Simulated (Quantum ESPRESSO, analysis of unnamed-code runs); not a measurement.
# GaN (P6_3mc):H_N (+1), modes by finite differences (Quantum ESPRESSO), part 2 of 2

Aim: the highest vibrational modes at H_N in GaN (P6_3mc), charge +1, from forces under small displacements. Model: a cell of 72 host atoms with 1 N taken out and 1 H put in.

Quantum ESPRESSO 7.5; Quantum ESPRESSO plane-wave DFT, PBE, GBRV 1.5 PBE potentials; relaxation and finite-displacement force constants of a defect supercell.

So far: Set-up; Relaxation.

### Step 2. Relaxation (continued)

Level of this step: Quantum ESPRESSO plane-wave DFT, PBE, GBRV 1.5 PBE potentials; relaxation of all atoms of a defect supercell at fixed charge in a uniform background (Quantum ESPRESSO).

The steps of the relaxation:

```tsv
step	energy less that of the first step (eV)
0	0.0000
1	-0.5858
2	-0.9465
3	-1.1253
4	-1.1760
5	-1.2192
6	-1.2403
7	-1.2449
8	-1.2500
9	-1.2551
10	-1.2602
11	-1.2660
12	-1.2725
13	-1.2793
14	-1.2837
15	-1.2857
16	-1.2869
17	-1.2880
18	-1.2886
19	-1.2891
20	-1.2894
21	-1.2896
```

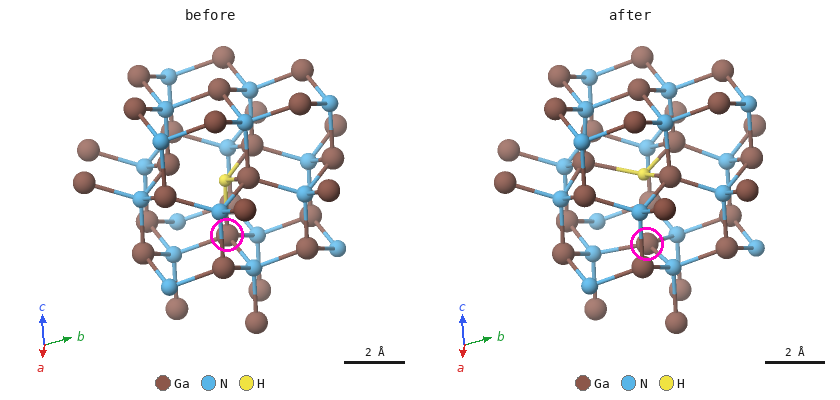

Before and after: the atoms that start within 5 Å of the centre. Ga33, which moves most, is ringed if it is among them.

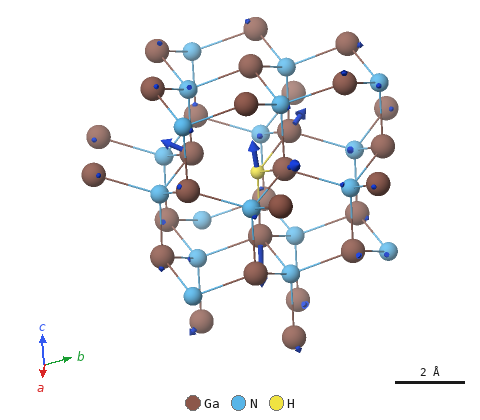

Displacements in the relaxation near the centre, exaggerated; the longest in the cell stands for 0.33 Å.

The atoms that moved most (Å):

```tsv
atom	dx	dy	dz	length
Ga33	0.015	-0.005	-0.329	0.329
H35	-0.002	-0.022	0.211	0.212
Ga26	-0.014	-0.160	0.075	0.177
Ga58	0.124	0.086	0.069	0.166
Ga34	-0.109	0.084	0.081	0.160
Ga30	0.001	-0.046	-0.052	0.069
Ga38	-0.037	0.030	-0.040	0.062
Ga62	0.024	0.017	-0.043	0.052
```

First to last step the energy falls by 1.290 eV; the largest move, 0.33 Å, is that of Ga33.

### Step 3. Displaced atoms

Forces at +u and −u give one row of force constants by a central difference; the threshold is tighter, since small differences of forces are read.

4 atoms, the light atom and those nearest to it (Ga26, Ga34, H35 and Ga58) are moved by ±0.015 Å along x, y and z, one at a time: 24 runs. The first:

File pw.in:

```
&CONTROL
  calculation = 'scf'
  prefix = 'pwscf'
  outdir = './tmp'
  pseudo_dir = './pseudo'
  tprnfor = .true.
  disk_io = 'low'
/
&SYSTEM
  ibrav = 0
  A = 9.64702694
  nat = 72
  ntyp = 3
  ecutwfc = 45
  ecutrho = 360
  nbnd = 438
  occupations = 'smearing'
  smearing = 'fd'
  degauss = 0.00073499
  nspin = 2
  starting_magnetization(1) = 0.0263
  starting_magnetization(2) = 0.1
  starting_magnetization(3) = 0.5
  tot_magnetization = 1
  tot_charge = 1
  nosym = .true.
/
&ELECTRONS
  conv_thr = 1d-09
  electron_maxstep = 100
  mixing_beta = 0.3
  startingpot = 'file'
  startingwfc = 'file'
/
ATOMIC_SPECIES
Ga    69.7230 ga_pbe_v1.4.uspp.F.UPF
N     14.0070 n_pbe_v1.2.uspp.F.UPF
H      1.0080 h_pbe_v1.4.uspp.F.UPF
CELL_PARAMETERS alat
   0.9999999998    0.0000000000    0.0000000000
  -0.4999999999    0.8660253921    0.0000000000
   0.0000000000    0.0000000000    1.0858481007
ATOMIC_POSITIONS alat
Ga     0.1646723624    0.0956449445    0.2692719223
Ga    -0.0017683528    0.1916346615    0.5442657133
[... 23 atom lines left out ...]
Ga     0.3344870246    0.1753733195    0.5496660677
[... 6 atom lines left out ...]
Ga     0.3328365186    0.3848726786    0.2342614614
Ga     0.1521736152    0.4893913835    0.5494266102
H      0.3334015496    0.3860617308    0.4961269039
[... 22 atom lines left out ...]
Ga     0.5135567304    0.4891665203    0.5493852670
N      0.6651440661    0.3839970675    0.4744535958
[... 12 atom lines left out ...]
N      0.3328686826    0.7701583002    0.7469718122
K_POINTS gamma
```

Run with:

```
$ OMP_NUM_THREADS=1 mpirun -n 4 pw.x -in pw.in > pw.out
```

Output:

```text
[shortened: banners, details of potentials and solvers, and blank lines are left out]
[banner, memory and clock lines left out]
     gamma-point specific algorithms are used
     one sub-group per band group will be used
     bravais-lattice index     =            0
     lattice parameter (alat)  =      18.2302  a.u.
     unit-cell volume          =    5697.4009 (a.u.)^3
     number of atoms/cell      =           72
     number of atomic types    =            3
     number of electrons       =       859.00 (up: 430.00, down: 429.00)
     number of Kohn-Sham states=          438
     kinetic-energy cutoff     =      45.0000  Ry
     charge density cutoff     =     360.0000  Ry
     scf convergence threshold =      1.0E-09
     mixing beta               =       0.3000
     number of iterations used =            8  plain     mixing
     Exchange-correlation=  SLA  PW   PBX  PBC
                           (   1   4   3   4   0   0   0)
     crystal axes: (cart. coord. in units of alat)
[...]
total energy              =  -15661.18398426 Ry
     estimated scf accuracy    <       0.42134782 Ry
     total magnetization       =     1.00 Bohr mag/cell
[...]
iteration # 13     ecut=    45.00 Ry     beta= 0.30
[...]
k = 0.0000 0.0000 0.0000 ( 14569 PWs)   bands (ev):
   -83.2023 -83.1252 -83.1154 -83.1106 -82.9827 -82.9826 -82.9618 -82.9578
[...]
k = 0.0000 0.0000 0.0000 ( 14569 PWs)   bands (ev):
   -83.2000 -83.1244 -83.1145 -83.1098 -82.9815 -82.9814 -82.9615 -82.9574
[...]
the spin up/dw Fermi energies are    12.8076   12.0387 ev
!    total energy              =  -15661.11200499 Ry
     estimated scf accuracy    <          4.8E-10 Ry
[...]
total magnetization       =     1.00 Bohr mag/cell
     absolute magnetization    =     1.06 Bohr mag/cell
     convergence has been achieved in  13 iterations
     Forces acting on atoms (cartesian axes, Ry/au):
     atom    1 type  1   force =     0.00008530   -0.00009893    0.00082996
[...]
Total force =     0.014285     Total SCF correction =     0.000105
```

Force on H35 when it is itself moved (eV/Å):

```tsv
move	Fx	Fy	Fz
−x	0.0140	-0.0034	0.0039
+x	-0.0195	-0.0037	0.0037
−y	-0.0026	0.0128	0.0040
+y	-0.0029	-0.0194	0.0036
−z	-0.0027	-0.0032	0.0312
+z	-0.0028	-0.0036	-0.0236
```

### Step 4. The modes

The force constants among the moved atoms are symmetrised, corrected on the diagonal by the sum over all atoms, weighted by the masses and diagonalised.

Frequencies (cm⁻¹): 112, 114, 200, 275, 275, 276, 282, 283, 284, 545, 556, 703.

The highest, neighbours within 1.3 cm⁻¹ together:

```tsv
mode (cm⁻¹)	modes	mostly on	share
703	1	H35	1.00
556	1	H35	0.97
545	1	H35	0.97
283	2	3 Ga atoms	0.99
282	1	3 Ga atoms	1.00
275	3	3 Ga atoms	1.00
200	1	3 Ga atoms	1.00
114	1	3 Ga atoms	0.98
```

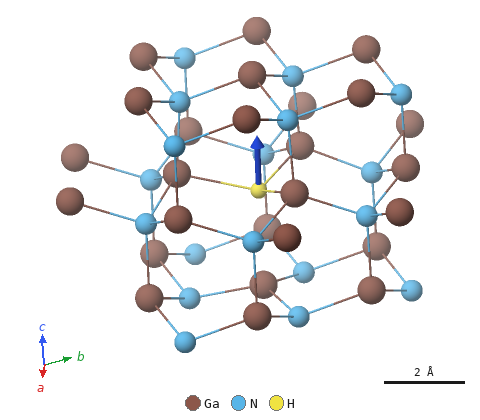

Displacements in the mode at 703 cm⁻¹; arrows are exaggerated.

With one mass changed (modes that lie mostly on that atom and can be followed):

```tsv
atom	new mass (u)	mode (cm⁻¹)	with the new mass (cm⁻¹)	old over new
H35	2.014	703	498	1.410
H35	2.014	556	399	1.393
H35	2.014	545	392	1.389
```

### Step 5. Summary of results

```json
{"atoms displaced": "4", "highest modes": "703, 556, 545, 283 (2 modes) cm⁻¹", "highest mode lies on": "H35, share 1.00"}
```

The highest mode lies at 703 cm⁻¹, with a share of 1.00 on H35. In the relaxed cell the nearest neighbours of H35 are Ga58 at 2.07 Å, Ga34 at 2.08 Å and Ga26 at 2.10 Å. A mass of 2.01 u on H35 moves the 703 cm⁻¹ mode to 498 cm⁻¹, a ratio of 1.410 against 1.414 for the atom alone on a fixed wall. The host's spectrum isn't part of this session; modes inside it are discrete here only because the other atoms are held. Limits: harmonic modes at zero temperature, one cell at the zone centre, and PBE's own bond lengths, which move frequencies by a few per cent; hydrogen in a bridge or a short hydrogen bond is strongly anharmonic, and modes on the outer displaced atoms depend on the cut.

[Logs are printed without paths, hosts, clocks, repeated set-up lines and the standing remarks that a program may print on its own settings, such as how far it seeks lower states.]

[Hosts, paths, dates, database ids (printed as entryN), source tags and the programs' standing remarks are cut or masked in the printed files.]
